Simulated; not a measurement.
# NiPt: a trial structure relaxed

Where does NiPt go from the start given, structure listed in a database for this formula (P4/mmm, No. 123)?

Computed with an electronic-structure code (DFT r2SCAN, scalar-relativistic, plane waves, PAW, unless a step's input says otherwise).

1 further run of the same task is left out (it didn't finish).

**1. Starting point**

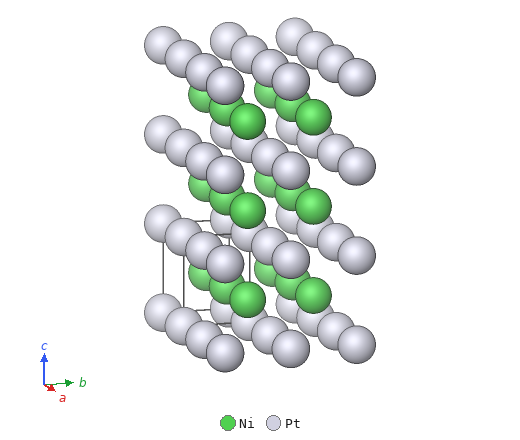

Start, viewed slightly off an axis; nickel green, platinum light grey. 3×2×3 cells are drawn. Atoms on the faces are drawn again on the opposite ones.

Structure file:

```
Ni Pt
1.0
     2.70994    0.00000    0.00000
     0.00000    2.70994    0.00000
     0.00000    0.00000    3.57832
Ni Pt
1 1
Direct
  0.50000 0.50000 0.50000
  0.00000 0.00000 0.00000
```

**2. Quick check of gap, pressure and forces**

input.yaml reads:

```yaml
crystal:
  lattice:
    - [2.7099397941, 0.0, 0.0]
    - [0.0, 2.7099397941, 0.0]
    - [0.0, 0.0, 3.57832]
  atoms:
    - { symbol: Ni, position: [0.5, 0.5, 0.5], spin: 2.0 }
    - { symbol: Pt, position: [0.0, 0.0, 0.0] }
basis:
  ecutwfc: 500
kpoints:
  mp_grid: { grid: [6, 6, 6] }
hamiltonian:
  xc: r2scan
scf:
  occupations: { method: gaussian, width: 0.1 }
  lower_state_search: "off"
output:
  forces: true
  stress: true
  eigenvalues: true
  populations: true
magnetization:
  spin_polarized: true
```

Launch:

```sh
$ dft run input.yaml --threads 1 --pin off --max-ram 2560MiB --backend cpu --events-out ev --progress --plain --runs-dir out
```

Standard output (excerpt; [...] marks lines left out):

```text
Warning: RAYON_NUM_THREADS=1 ignored (pool sized by the plan → 1); use --threads N
[...]
Pseudopotentials: kind: paw
Pseudopotential: Ni, paw, valence charge 18, recommended cutoff 500 eV (meta_gga), Ni.paw
Pseudopotential: Pt, paw, valence charge 18, recommended cutoff 500 eV (meta_gga), Pt.paw
Functional definition: r2SCAN
[...]
Crystal: 2 atoms, lattice volume = 26.278 Å³
Basis set: ecut = 500 eV, 649 PW (Γ), exchange–correlation on 80×80×108 points (64 copies of the dense FFT grid, shifted against one another)
Bands: 23, of which v1, the nominal top of the filled ones, is band 18 counted from 1 (17 counted from 0)
Symmetry: 16 space group operations
Space group: P4/mmm (ITA 123), of the structure as read, at distance tolerance 3.0e-5 Å
Magnetic group: BNS 123.339 (UNI 999), of the structure as read, at distance tolerance 3.0e-5 Å
k-points: 40 of 216
[...]
Starting moments: Σ|m| = 2 μB on 1 of 2 sites
[...]
SCF iter   1: F=-18366.030518 eV  HF=-18383.963814 eV  |F-HF|=1.79e1  |Δ(HF+E_count)|=         —  Δρ=2.57e-1 (↑5.90e-2 ↓2.57e-1)  dr2=2.05e1  dr2_τ=1.80e-1  dr2_m=4.22e0  M=0.760 μB ∫|m|=0.836 μB  β_m=0.30  ethr=3.10e-3  ⟨swp⟩=5.2  Hψ=7388  notcnv=0
[...]
spin-set hold released at iteration 4 (the charge has settled, or the pull on large starting moments outlasts its swing): the magnetisation degrees of freedom join the quasi-Newton model from the next iteration; the mixer history was flushed
[...]
SCF iter  23: F=-18382.392321 eV  HF=-18382.392321 eV  |F-HF|=1.44e-8  |Δ(HF+E_count)|=   5.02e-7  Δρ=4.73e-6 (↑1.73e-6 ↓4.73e-6)  dr2=1.66e-9  dr2_τ=2.98e-11  dr2_m=2.01e-9  M=1.335 μB ∫|m|=1.514 μB  ethr=1.06e-10  ⟨swp⟩=4.9  Hψ=7492  notcnv=0
[...]
this state was not tested for a lower state beside it, because the mixer in use, unlike msr1, does not test its closes by its own steps (another_mixer; see scf.mixing.algorithm and scf.lower_state_search)
SCF converged after 23 iterations
Magnetization: 1.3345 μB (18.6673 up, 17.3327 down)
Absolute magnetization: 1.5150 μB (∫|ρ↑−ρ↓|, with the PAW one-centre terms)
Spin contamination: 0.0285 ħ² per cell (⟨S²⟩ above its minimum at these occupations)
Per-site moments (μB) at R_I (Å): [(1.0044032659978996, 1.081425245951643), (0.4050288353931289, 1.081425245951643)]
Free energy (F): -18382.392321 eV
[...]
E sigma→0 (E₀):  -18382.386856 eV
Entropy (-TS):   -0.010930 eV (-5.465 meV/atom)
Fermi energy:    20.669490 eV
[...]
--- Forces (eV/Å), atoms counted from 1 ---
  atom   1  Ni     0.00000000    -0.00000000     0.00000000
  atom   2  Pt    -0.00000000     0.00000000     0.00000000
[...]
--- Stress (GPa, compression-positive) ---
       -1.066385       0.000000       0.000000
        0.000000      -1.066385       0.000000
        0.000000       0.000000       0.511164
  P = ⅓ Tr σ = -0.5405 GPa (-5.405 kbar)
--- Band table (eV; the first three rows and the last of 80) ---
[... band rows left out ...]
[...]
--- Löwdin populations: 2 sites ---
  site symbol       q [e]    m [muB]
     0     Ni     17.5710     0.9596
     1     Pt     18.0657     0.4327
  spilling = 0.010090 (of n_electrons = 36.000000)
```

Wall time 7.9 s (1 thread of Intel Xeon 6975P-C (Granite Rapids), shared host); peak memory 0.41 GiB.

Per atom:

```tsv
atom	moment in the atom's sphere (μB)	Löwdin electrons
Ni1	1.00	17.57
Pt2	0.41	18.07
```

The Löwdin counts miss 0.36 of the 36 electrons, which the atomic orbitals do not span, so they are no charges.

Read-out: pressure -0.5 GPa, largest force 0.00 eV/Å, gap on this mesh none (metal). By this gap the next run takes a mesh of 20×20×16.

**3. Relaxing cell and atoms**

input.yaml reads:

```yaml
crystal:
  lattice:
    - [2.7099397941, 0.0, 0.0]
    - [0.0, 2.7099397941, 0.0]
    - [0.0, 0.0, 3.57832]
  atoms:
    - { symbol: Ni, position: [0.5, 0.5, 0.5], spin: 1.1 }
    - { symbol: Pt, position: [0.0, 0.0, 0.0], spin: 0.45 }
basis:
  ecutwfc: 500
kpoints:
  mp_grid: { grid: [20, 20, 16] }
hamiltonian:
  xc: r2scan
scf:
  occupations: { method: gaussian, width: 0.1 }
output:
  forces: true
  stress: true
  eigenvalues: true
  populations: true
magnetization:
  spin_polarized: true
relax:
  adjacent_minimum: "off"
  f_tol: 0.01
  max_steps: 80
  cell: { stress_tol: 0.05 }
```

Launch:

```sh
$ dft run input.yaml --threads 1 --pin off --max-ram 2560MiB --backend cpu --events-out ev --progress --plain --runs-dir out
```

Standard output (excerpt; [...] marks lines left out):

```text
Warning: RAYON_NUM_THREADS=1 ignored (pool sized by the plan → 1); use --threads N
[...]
Pseudopotentials: kind: paw
Pseudopotential: Ni, paw, valence charge 18, recommended cutoff 500 eV (meta_gga), Ni.paw
Pseudopotential: Pt, paw, valence charge 18, recommended cutoff 500 eV (meta_gga), Pt.paw
Functional definition: r2SCAN
[...]
Crystal: 2 atoms, lattice volume = 26.278 Å³
Basis set: ecut = 500 eV, 649 PW (Γ), exchange–correlation on 80×80×108 points (64 copies of the dense FFT grid, shifted against one another)
Bands: 23, of which v1, the nominal top of the filled ones, is band 18 counted from 1 (17 counted from 0)
Symmetry: 16 space group operations
Space group: P4/mmm (ITA 123), of the structure as read, at distance tolerance 3.0e-5 Å
Magnetic group: BNS 123.339 (UNI 999), of the structure as read, at distance tolerance 3.0e-5 Å
k-points: 594 of 6400
[...]
Starting moments: Σ|m| = 1.55 μB on 2 of 2 sites
[...]
--- Stress (GPa, compression-positive) ---
        0.016187      -0.000000      -0.000000
       -0.000000       0.016187      -0.000000
        0.000000      -0.000000      -0.020440
  P = ⅓ Tr σ = 0.0040 GPa (0.040 kbar)
--- Band table (eV; the first three rows and the last of 1188) ---
[... band rows left out ...]
[...]
--- Relaxed structure (3 steps of the walk, 3 accepted, 1 SCFs on fresh bases) ---
  F+E_penalty+E_count = -18382.34737285 eV   max|allowed force component| = 3.353e-29 eV/Å   (the final SCF, on the basis selected at the relaxed cell)
  cell:  # Å, volume = 26.2336 Å³
    - [2.70909176676604, -5.485935066605694e-36, 0.0]
    - [-1.645780519981708e-35, 2.70909176676604, 0.0]
    - [0.0, 0.0, 3.5744546050575683]
  atoms:
    - { symbol: Ni, position: [0.49999999999999994, 0.49999999999999994, 0.5] }
    - { symbol: Pt, position: [0.0, -2.082102671148409e-37, 0.0] }
--- Löwdin populations: 2 sites ---
  site symbol       q [e]    m [muB]
     0     Ni     17.5933     0.9310
     1     Pt     18.0525     0.4214
  spilling = 0.009838 (of n_electrons = 36.000000)
```

Wall time 4.1 min (1 thread of Intel Xeon 6975P-C (Granite Rapids), shared host); peak memory 1 GiB.

Step by step:

| step | energy from step 1 (eV/cell) | largest force component (eV/Å) | pressure (GPa) | volume (Å³) |
| --- | --- | --- | --- | --- |
| 1 | 0.0000 | 0.0000 | -0.39 | 26.28 |
| 2 | -0.0001 | 0.0000 | 0.10 | 26.22 |
| 3 | -0.0001 | 0.0000 | 0.01 | 26.23 |
| 4 | -0.0001 | 0.0000 | 0.00 | 26.23 |

Step 1 is the start. Step 4 repeats the geometry before it on a plane-wave basis chosen anew for that cell, so its energy need not be comparable with the rows above.

|  | before | after | change |
| --- | --- | --- | --- |
| a (Å) | 2.710 | 2.709 | 0.0 % |
| b (Å) | 2.710 | 2.709 | 0.0 % |
| c (Å) | 3.578 | 3.574 | -0.1 % |
| volume (Å³/atom) | 13.14 | 13.12 | -0.2 % |
| shortest distance (Å) | 2.622 | 2.620 | -0.1 % |
| space group (0.01 Å) | P4/mmm | P4/mmm | same |

Forces and stress were held to the start's 16 operations: a distortion of lower symmetry was not tested.

Per atom:

```tsv
atom	moment in the atom's sphere (μB)	Löwdin electrons
Ni1	0.97	17.59
Pt2	0.40	18.05
```

The Löwdin counts miss 0.35 of the 36 electrons, which the atomic orbitals do not span, so they are no charges.

**4. Results**

Formation energies count from the elements, computed with the same settings in runs not shown here.

```
                          quantity                                                                      value
                              cell  a = 2.709 Å, b = 2.709 Å, c = 3.574 Å, α = 90.00°, β = 90.00°, γ = 90.00°
                       space group                                                           P4/mmm (No. 123)
                            volume                                                              13.12 Å³/atom
                   gap on the mesh                                                               none (metal)
formation energy from the elements                                                             -0.131 eV/atom
                    largest moment                                                                    0.97 μB
```

In words: The space group stayed P4/mmm, and from the first guess the volume went from 13.14 to 13.12 Å³/atom. With -0.13 eV/atom it lies under the elements, which doesn't yet make it stable against other compounds of them. Other magnetic orders or occupations could lie lower; they were not searched in full. The runs treat Pt without spin-orbit coupling.
